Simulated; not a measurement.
## Single-point calculation of AsH$_{3}$

- system: AsH$_{3}$
- method: RKS BLYP-D4/def2-TZVPP

The geometry comes from this level: PBE0-D4/def2-TZVP.

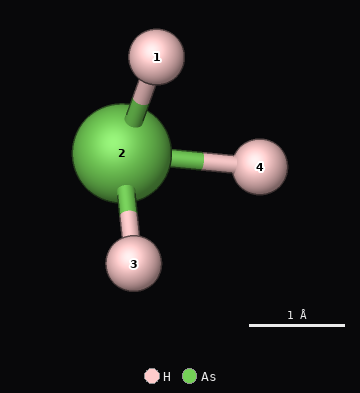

Figure 1. The structure as given in the input (ball-and-stick view, seen at an oblique angle; atoms are numbered from 1 in the order of the input).

The input:
```yaml
crystal:
  periodic: [false, false, false]
  atoms:
    - {symbol: H, position_ang: [0.286567, 1.677299, -1.039182]}
    - {symbol: As, position_ang: [0.549479, 1.166829, -2.448418]}
    - {symbol: H, position_ang: [-0.546955, 0.118336, -2.330045]}
    - {symbol: H, position_ang: [1.608587, 0.192082, -1.954908]}
basis:
  gaussian: {orbitals: def2-TZVPP}
hamiltonian: {xc: {name: BLYP}, dispersion: d4}
```

Machine: 8 threads of Arm Neoverse V2, 23 GiB of memory available, shared host.

Command:
```bash
dft run in.yaml --threads 8 --pin off --events-out ev --progress --plain --max-ram 19148MiB
```

The program's output:
```
Functional definition: BLYP
  name "BLYP"
  cite "Becke, Phys. Rev. A 38, 3098 (1988) doi:10.1103/PhysRevA.38.3098"
  cite "Lee, Yang & Parr, Phys. Rev. B 37, 785 (1988) doi:10.1103/PhysRevB.37.785"
  parameter beta = 0.0042
  parameter a = 0.04918
  parameter b = 0.132
  parameter c = 0.2533
  parameter d = 0.349
  exchange = b88_x(beta = beta)
  correlation = lyp_c(a = a, b = b, c = c, d = d)
550 factors; their error is unknown
mean field evaluation 1: about -60890.2442 eV, gradient 2.0e1 eV
mean field evaluation 2: about -60890.6340 eV, gradient 1.6e1 eV
mean field evaluation 4: about -60891.0208 eV, gradient 7.0e-1 eV
mean field evaluation 8: about -60891.0160 eV, gradient 1.5e-1 eV
mean field -60891.01599147 eV, -2237.7035642736 hartree, gradient 1.7e-5 eV, S^2 0.000000; 0 other end points of the search recorded, 0 dependent functions left out
reference -60891.01625745 eV, -2237.7035740483 hartree; 18, 18 occupied and 72, 72 virtual orbitals, 550 factors
Total energy: -60891.09391571 eV, -2237.7064279367 hartree
```

Key numbers:

| quantity | value |
| --- | --- |
| outcome | converged |
| total energy | −60891.0939 eV |
| mean-field energy | −60891.0163 eV |
| dispersion energy | −0.0777 eV |
| SCF solution under orbital rotations | stable |
| peak memory | 0.61 GiB |
